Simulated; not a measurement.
# Phonon dispersion of LiH by LDA and PBE

LiH, cubic, space group Fm3̄m (No. 225). Each set was computed at the lattice constants that its functional gives at zero pressure. Both runs share their settings: phonons by linear response on a 4 × 4 × 4 mesh of wavevectors (a plane-wave cutoff of 420 eV and 12 × 12 × 12 k-points).

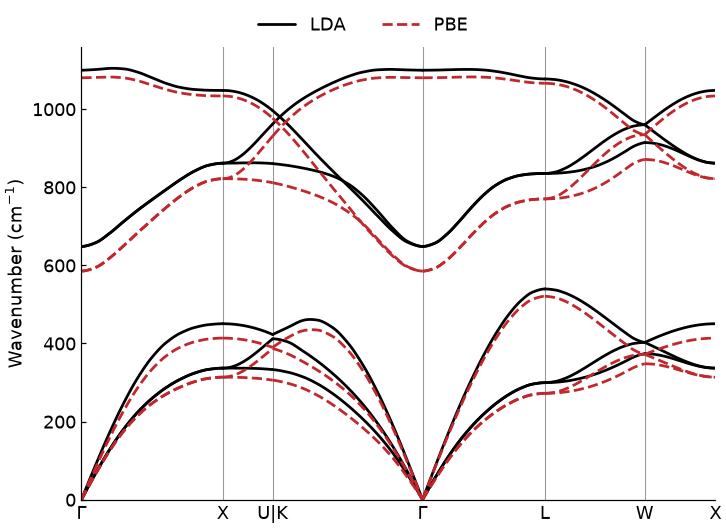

| functional | lattice constants | highest frequency on the path |
| --- | --- | --- |
| LDA | a = 3.909 Å | 1104 cm⁻¹ |
| PBE | a = 4.007 Å | 1082 cm⁻¹ |

The larger the cell, the lower the top of the spectrum: from LDA to PBE the volume grows by 7.7 % and the highest frequency falls by 2.0 %. At X the lowest branch lies at 337 cm⁻¹ (LDA) and 314 cm⁻¹ (PBE).

Measured cost of the runs behind these results (DFPT phonons, LiH, 2 atoms, k-mesh 12×12×12, cutoff 420 eV, q-mesh 4×4×4), on shared hosts:

| level | hardware | wall time |
| --- | --- | --- |
| LDA | 4 threads of Intel Xeon Platinum 8375C at 2.90GHz (Ice Lake) | 19 s |
| PBE | 4 threads of Arm Neoverse V1 | 22 s |
